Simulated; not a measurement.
# Cu(PH3)F (CuFH₃P): a spread of methods and bases

Aim: run Cu(PH3)F (CuFH₃P) under a spread of inputs, and see what each costs and gives.

Program: an electronic-structure code, Gaussian basis. Level of theory: the settings change from run to run. These are calculated values, not measurements.

## Step 1: The molecule

An earlier r2SCAN-D4 in a triple-zeta def2 set relaxation fixed the geometry.

6 atoms, charge 0, spin multiplicity 1.

Atoms are counted from 1 here; the program's logs count them from 0.

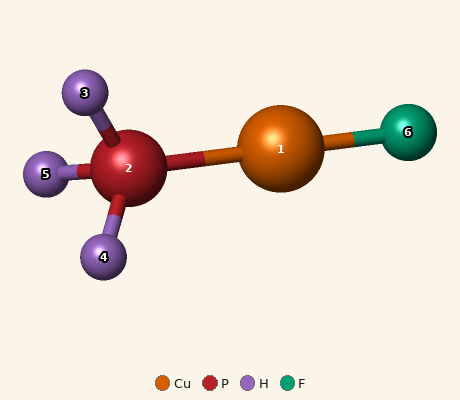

The structure; copper orange, phosphorus red, hydrogen purple, fluorine teal; atoms are numbered from 1 in the order of the file.

## Step 2: BHLYP/aug-cc-pVDZ

Options: D3(BJ) dispersion.

Input file in.yaml:

```yaml
crystal:
  periodic: [false, false, false]
  atoms:
    - {symbol: Cu, position_ang: [0.000155, 0.007277, -1.448831]}
    - {symbol: P, position_ang: [-0.000056, -0.003203, 0.643392]}
    - {symbol: H, position_ang: [0.798204, -0.942632, 1.331529]}
    - {symbol: H, position_ang: [-1.209867, -0.230096, 1.334877]}
    - {symbol: H, position_ang: [0.411244, 1.152652, 1.342040]}
    - {symbol: F, position_ang: [0.000320, 0.016002, -3.203006]}
basis:
  gaussian: {orbitals: aug-cc-pVDZ}
hamiltonian: {xc: {name: BHLYP}, dispersion: d3bj}
output: {forces: true}
```

The run is started by

```
$ dft run in.yaml --threads 4 --pin off --events-out ev --progress --plain --max-ram 3916MiB
```

The log of the run:

```text
Functional definition: BHLYP
  name "BHLYP"
  cite "Becke, J. Chem. Phys. 98, 1372 (1993) doi:10.1063/1.464304"
  cite "Becke, Phys. Rev. A 38, 3098 (1988) doi:10.1103/PhysRevA.38.3098"
  cite "Lee, Yang & Parr, Phys. Rev. B 37, 785 (1988) doi:10.1103/PhysRevB.37.785"
  parameter a = 0.5
  exchange = (1 - a)*b88_x + a*exact_x
  correlation = lyp_c
1379 factors; integrals over basis functions are off by at most 1.0e-3 eV
mean field evaluation 1: about -56688.9267 eV, gradient 6.9e1 eV
mean field evaluation 2: about -56581.4138 eV, gradient 3.5e2 eV
mean field evaluation 4: about -56694.7551 eV, gradient 1.8e1 eV
mean field evaluation 8: about -56695.1397 eV, gradient 6.9e-1 eV
mean field evaluation 16: about -56695.1409 eV, gradient 3.4e-4 eV
mean field -56695.14092222 eV, -2083.5079995449 hartree, gradient 6.8e-5 eV, S^2 0.000000; 0 other end points of the search recorded, 0 dependent functions left out
the calculation of the forces begins
reference -56695.14111717 eV, -2083.5080067092 hartree; 28, 28 occupied and 108, 108 virtual orbitals, 1379 factors
Total energy: -56695.31270456 eV, -2083.5143124293 hartree
Atom 0 at     0.000155     0.007277    -1.448831 Å, force     0.000080     0.002598    -0.517156 eV/Å
Atom 1 at    -0.000056    -0.003203     0.643392 Å, force    -0.000133    -0.006079     1.209910 eV/Å
Atom 2 at     0.798204    -0.942632     1.331529 Å, force     0.014250    -0.016480    -0.043864 eV/Å
Atom 3 at    -1.209867    -0.230096     1.334877 Å, force    -0.021615    -0.003787    -0.043786 eV/Å
Atom 4 at     0.411244     1.152652     1.342040 Å, force     0.007370     0.020933    -0.043722 eV/Å
Atom 5 at     0.000320     0.016002    -3.203006 Å, force     0.000049     0.002814    -0.561380 eV/Å
Dipole moment:    -0.000157    -0.008003     1.604173 e Å
```

It took 3 s on 4 threads of Arm Neoverse V2, shared host.

Largest force 1.210 eV/Å, dipole 7.71 D.

## Step 3: PBE0/aug-cc-pVDZ

Options: a point charge of 2.00 e beside it, D4 dispersion, the search for lower states set to full.

in.yaml: that of step 2 with these lines changed.

```diff
@@ -10,4 +10,5 @@
 basis:
-  gaussian: {orbitals: aug-cc-pVDZ}
-hamiltonian: {xc: {name: BHLYP}, dispersion: d3bj}
+  gaussian: {orbitals: aug-cc-pVDZ, point_charges: [{charge: 2.00, position_ang: [5.141, 0.926, -0.244]}]}
+hamiltonian: {xc: {name: PBE0}, dispersion: d4}
+scf: {lower_state_search: full}
 output: {forces: true}
```

Same command.

The log of the run:

```text
Functional definition: PBE0
  name "PBE0"
  cite "Adamo & Barone, J. Chem. Phys. 110, 6158 (1999) doi:10.1063/1.478522"
  cite "Perdew, Burke & Ernzerhof, Phys. Rev. Lett. 77, 3865 (1996) doi:10.1103/PhysRevLett.77.3865"
  parent pbe
  parameter a = 0.25
  parameter kappa = 0.804
  parameter beta = 0.06672455060314922
  exchange = (1 - a)*pbe_x(kappa = kappa, mu = beta*pi^2/3) + a*exact_x
  correlation = pbe_c(beta = beta)
1379 factors; integrals over basis functions are off by at most 1.0e-3 eV
mean field evaluation 1: about -56679.7080 eV, gradient 6.5e1 eV
mean field evaluation 2: about -56679.7414 eV, gradient 6.5e1 eV
mean field evaluation 4: about -56676.1808 eV, gradient 7.4e1 eV
mean field evaluation 8: about -56685.2788 eV, gradient 6.0e-1 eV
mean field evaluation 16: about -56685.2827 eV, gradient 1.8e-4 eV
mean field evaluation 32: about -56568.5416 eV, gradient 2.1e2 eV
mean field evaluation 64: about -56685.2825 eV, gradient 3.3e-1 eV
mean field -56685.28273912 eV, -2083.1457179980 hartree, gradient 3.8e-5 eV, S^2 0.000000; 2 other end points of the search recorded, 0 dependent functions left out
the calculation of the forces begins
reference -56685.28281231 eV, -2083.1457206877 hartree; 28, 28 occupied and 108, 108 virtual orbitals, 1379 factors
Total energy: -56685.36935868 eV, -2083.1489012080 hartree
Atom 0 at     0.000155     0.007277    -1.448831 Å, force    -0.063091    -0.008594    -0.557165 eV/Å
Atom 1 at    -0.000056    -0.003203     0.643392 Å, force    -0.188564    -0.034048     0.319742 eV/Å
Atom 2 at     0.798204    -0.942632     1.331529 Å, force     0.176901    -0.225745     0.175867 eV/Å
Atom 3 at    -1.209867    -0.230096     1.334877 Å, force    -0.238701    -0.045310     0.075210 eV/Å
Atom 4 at     0.411244     1.152652     1.342040 Å, force     0.085652     0.271696     0.176688 eV/Å
Atom 5 at     0.000320     0.016002    -3.203006 Å, force     0.313999     0.056420     0.024541 eV/Å
Dipole moment:    -0.473139    -0.092417     1.480511 e Å
```

Run time: 5.5 s. Hardware: 4 threads of Arm Neoverse V2, shared host.

Largest force 0.561 eV/Å, dipole 7.48 D.

## Step 4: CAM-B3LYP/def2-SVPD

Set apart from the defaults: unrestricted orbitals, D4 dispersion.

in.yaml: that of step 3 with these lines changed.

```diff
@@ -10,5 +10,5 @@
 basis:
-  gaussian: {orbitals: aug-cc-pVDZ, point_charges: [{charge: 2.00, position_ang: [5.141, 0.926, -0.244]}]}
-hamiltonian: {xc: {name: PBE0}, dispersion: d4}
-scf: {lower_state_search: full}
+  gaussian: {orbitals: def2-SVPD}
+magnetization: {spin_polarized: true, initial_magnetization: 0}
+hamiltonian: {xc: {name: CAM-B3LYP}, dispersion: d4}
 output: {forces: true}
```

Same command.

The log of the run:

```text
Functional definition: CAM-B3LYP
  name "CAM-B3LYP"
  cite "Yanai, Tew & Handy, Chem. Phys. Lett. 393, 51 (2004) doi:10.1016/j.cplett.2004.06.011"
  cite "Iikura, Tsuneda, Yanai & Hirao, J. Chem. Phys. 115, 3540 (2001) doi:10.1063/1.1383587"
  cite "Becke, Phys. Rev. A 38, 3098 (1988) doi:10.1103/PhysRevA.38.3098"
  cite "Lee, Yang & Parr, Phys. Rev. B 37, 785 (1988) doi:10.1103/PhysRevB.37.785"
  cite "Vosko, Wilk & Nusair, Can. J. Phys. 58, 1200 (1980) doi:10.1139/p80-159"
  parameter alpha = 0.19
  parameter beta = 0.46
  parameter omega = 0.33/bohr
  parameter ac = 0.81
  # Exact exchange under (alpha + beta erf(omega r))/r, Becke's under what is left of 1/r.
  exchange = (1 - alpha - beta)*b88_x + beta*b88_x_sr(omega) + alpha*exact_x + beta*exact_x_lr(omega)
  correlation = (1 - ac)*vwn5_c + ac*lyp_c
1039 factors; integrals over basis functions are off by at most 1.1e-3 eV
316 factors; integrals over basis functions are off by at most 1.1e-4 eV
mean field evaluation 1: about -56681.7501 eV, gradient 4.1e1 eV
mean field evaluation 2: about -56591.7018 eV, gradient 2.0e2 eV
mean field evaluation 4: about -56687.4849 eV, gradient 1.2e1 eV
mean field evaluation 8: about -56687.9005 eV, gradient 2.2e-1 eV
mean field evaluation 16: about -56687.9009 eV, gradient 3.9e-5 eV
mean field -56687.90093103 eV, -2083.2419347761 hartree, gradient 1.3e-5 eV, S^2 0.000000; 0 other end points of the search recorded, 0 dependent functions left out
the calculation of the forces begins
reference -56687.90106692 eV, -2083.2419397699 hartree; 28, 28 occupied and 77, 77 virtual orbitals, 1039 factors
Total energy: -56687.98983477 eV, -2083.2452019281 hartree
Atom 0 at     0.000155     0.007277    -1.448831 Å, force     0.000059     0.001445    -0.285888 eV/Å
Atom 1 at    -0.000056    -0.003203     0.643392 Å, force    -0.000092    -0.003954     0.783973 eV/Å
Atom 2 at     0.798204    -0.942632     1.331529 Å, force     0.042501    -0.049756    -0.013702 eV/Å
Atom 3 at    -1.209867    -0.230096     1.334877 Å, force    -0.064431    -0.011845    -0.013508 eV/Å
Atom 4 at     0.411244     1.152652     1.342040 Å, force     0.021926     0.061814    -0.013197 eV/Å
Atom 5 at     0.000320     0.016002    -3.203006 Å, force     0.000037     0.002297    -0.457677 eV/Å
Dipole moment:    -0.000154    -0.007856     1.574525 e Å
```

It took 2.2 s on 4 threads of Arm Neoverse V2, shared host.

Largest force 0.784 eV/Å, dipole 7.56 D, ⟨S²⟩ 0.000.

## Step 5: PBE0/STO-3G

This run has charge +1, multiplicity 2, coordinates scaled by 0.92, the search for lower states set to off.

Input file in.yaml:

```yaml
crystal:
  periodic: [false, false, false]
  atoms:
    - {symbol: Cu, position_ang: [0.000143, 0.006695, -1.332925]}
    - {symbol: P, position_ang: [-0.000052, -0.002946, 0.591920]}
    - {symbol: H, position_ang: [0.734348, -0.867222, 1.225007]}
    - {symbol: H, position_ang: [-1.113078, -0.211689, 1.228087]}
    - {symbol: H, position_ang: [0.378345, 1.060440, 1.234676]}
    - {symbol: F, position_ang: [0.000295, 0.014722, -2.946766]}
basis:
  gaussian: {orbitals: STO-3G}
total_charge: 1
magnetization: {spin_polarized: true, initial_magnetization: 1}
hamiltonian: {xc: {name: PBE0}}
scf: {lower_state_search: off}
output: {forces: true}
```

Launched as before.

The log of the run:

```text
Functional definition: PBE0
  name "PBE0"
  cite "Adamo & Barone, J. Chem. Phys. 110, 6158 (1999) doi:10.1063/1.478522"
  cite "Perdew, Burke & Ernzerhof, Phys. Rev. Lett. 77, 3865 (1996) doi:10.1103/PhysRevLett.77.3865"
  parent pbe
  parameter a = 0.25
  parameter kappa = 0.804
  parameter beta = 0.06672455060314922
  exchange = (1 - a)*pbe_x(kappa = kappa, mu = beta*pi^2/3) + a*exact_x
  correlation = pbe_c(beta = beta)
these checks for a lower state are left out or cut short: stability, starts, cluster_reference, orbital_swaps, neighbouring_geometries, increment
368 factors; integrals over basis functions are off by at most 5.5e-4 eV
mean field evaluation 1: about -55519.7553 eV, gradient 2.9e2 eV
mean field evaluation 2: about -55724.2644 eV, gradient 9.5e1 eV
mean field evaluation 4: about -55966.7529 eV, gradient 7.7e1 eV
mean field evaluation 8: about -56016.9249 eV, gradient 2.2e1 eV
mean field evaluation 16: about -56020.0798 eV, gradient 1.4e-1 eV
mean field evaluation 32: about -56020.0810 eV, gradient 6.4e-6 eV
a density is far from that of the atoms, so the factors are made again for it
388 factors; integrals over basis functions are off by at most 6.3e-5 eV
mean field -56020.08105001 eV, -2058.7000068131 hartree, gradient 2.6e-6 eV, S^2 0.861436; 0 other end points of the search recorded, 0 dependent functions left out
the calculation of the forces begins
reference -56020.08106824 eV, -2058.7000074831 hartree; 28, 27 occupied and 7, 8 virtual orbitals, 388 factors
Total energy: -56020.08106824 eV, -2058.7000074831 hartree
Atom 0 at     0.000143     0.006695    -1.332925 Å, force     0.001343     0.047496    -9.782472 eV/Å
Atom 1 at    -0.000052    -0.002946     0.591920 Å, force    -0.000169    -0.001785     0.534039 eV/Å
Atom 2 at     0.734348    -0.867222     1.225007 Å, force     2.325584    -2.734288     1.512469 eV/Å
Atom 3 at    -1.113078    -0.211689     1.228087 Å, force    -3.524507    -0.658516     1.522948 eV/Å
Atom 4 at     0.378345     1.060440     1.234676 Å, force     1.198306     3.369870     1.544247 eV/Å
Atom 5 at     0.000295     0.014722    -2.946766 Å, force    -0.000557    -0.022776     4.668770 eV/Å
Dipole moment:    -0.000196    -0.003831     0.853271 e Å
Checks for a lower state left out: stability, starts, cluster_reference, orbital_swaps, neighbouring_geometries, increment
```

Wall time 2.1 s (4 threads of Arm Neoverse V2, shared host).

Largest force 9.783 eV/Å, ⟨S²⟩ 0.861. The spin excess of 0.11 shows a contaminated determinant.

## Step 6: All runs side by side

```tsv
level	charge	multiplicity	geometry	functions	energy (eV)	time
BHLYP/aug-cc-pVDZ	0	1	relaxed	136	-56695.313	3 s
PBE0/aug-cc-pVDZ	0	1	relaxed, point charge	136	-56685.369	5.5 s
CAM-B3LYP/def2-SVPD	0	1	relaxed	105	-56687.990	2.2 s
PBE0/STO-3G	1	2	scaled	35	-56020.081	2.1 s
```

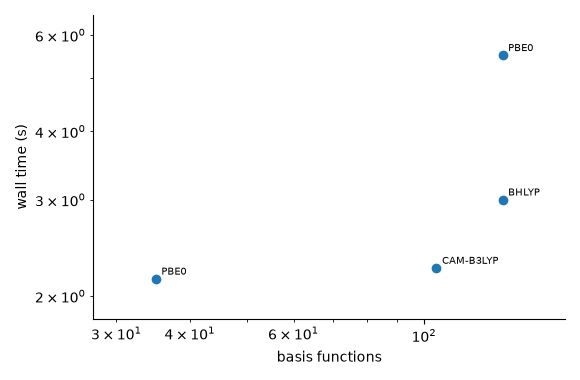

Wall time against the number of basis functions (shared host).

## Step 7: Results

| quantity | value |
| --- | --- |
| runs | 4 |
| quickest | PBE0/STO-3G, 2.1 s |
| slowest | PBE0/aug-cc-pVDZ, 5.5 s |
| spread of total energies, same state and geometry | 7.3 eV |
| dipole, same state and geometry | 7.56 to 7.71 D |

Run time spans a factor of 3, from PBE0/STO-3G to PBE0/aug-cc-pVDZ. The jobs differ in tasks and options as well as level. The totals spread over 7 eV; they can't be compared across methods or bases. At the r2SCAN-D4/def2-TZVP geometry and in the same state, the sound runs without point charges leave forces up to 1.21 eV/Å (BHLYP/aug-cc-pVDZ).
